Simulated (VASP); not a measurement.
# Electron bands of PtSe₂, by element

A single layer of PtSe₂ with a hexagonal cell, 2.6 Å from its lowest to its highest nuclei, with a = 3.724 Å in the plane. Calculated in VASP with the PBE functional (a plane-wave cutoff of 300 eV and 9 × 9 × 1 k-points). The size of the dots shows how much of each state lies on each element, as shares of the weight projected on atoms.

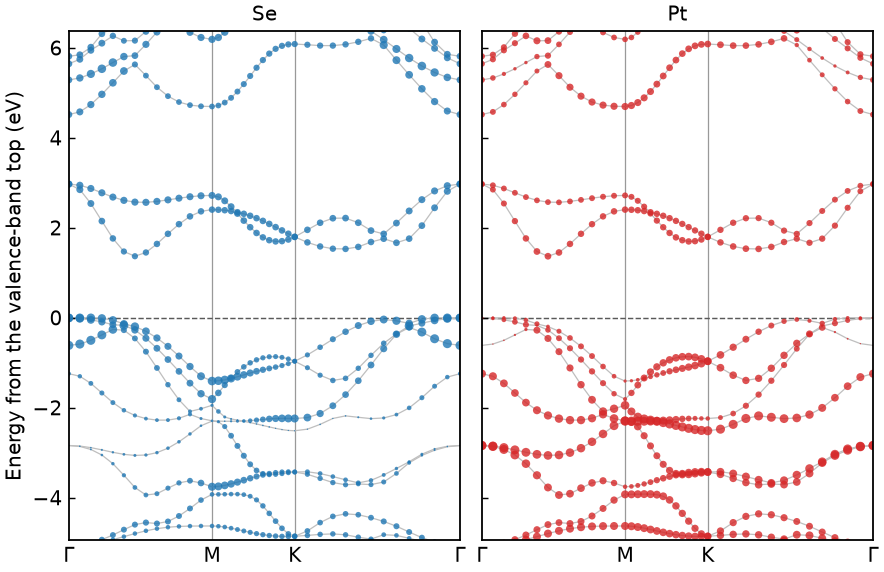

At the valence-band top, between Γ and M (about 15 % of the way from Γ), 86 % of the weight lies on Se and 14 % on Pt. At the conduction-band bottom, between Γ and M (about 46 % of the way from Γ), 54 % of the weight lies on Pt and 46 % on Se. Along this path the valence-band top lies between Γ and M (about 15 % of the way from Γ) and the conduction-band bottom between Γ and M (about 46 % of the way from Γ). The gap between them is 1.37 eV and indirect; the smallest vertical gap is 1.56 eV, between Γ and M (about 46 % of the way from Γ). Another maximum, between Γ and K (about 8 % of the way from Γ), lies only 1 meV lower. Gaps from PBE tend to fall short of measured ones, often by a third or more. Spin–orbit coupling is left out.

The run (VASP, SCF, bands and DOS, PBE+D3(BJ), PtSe2, 3 atoms, k-mesh 9×9×1, cutoff 300 eV) took 12 s on 2 MPI ranks of Intel Xeon 6975P-C (Granite Rapids), shared host.
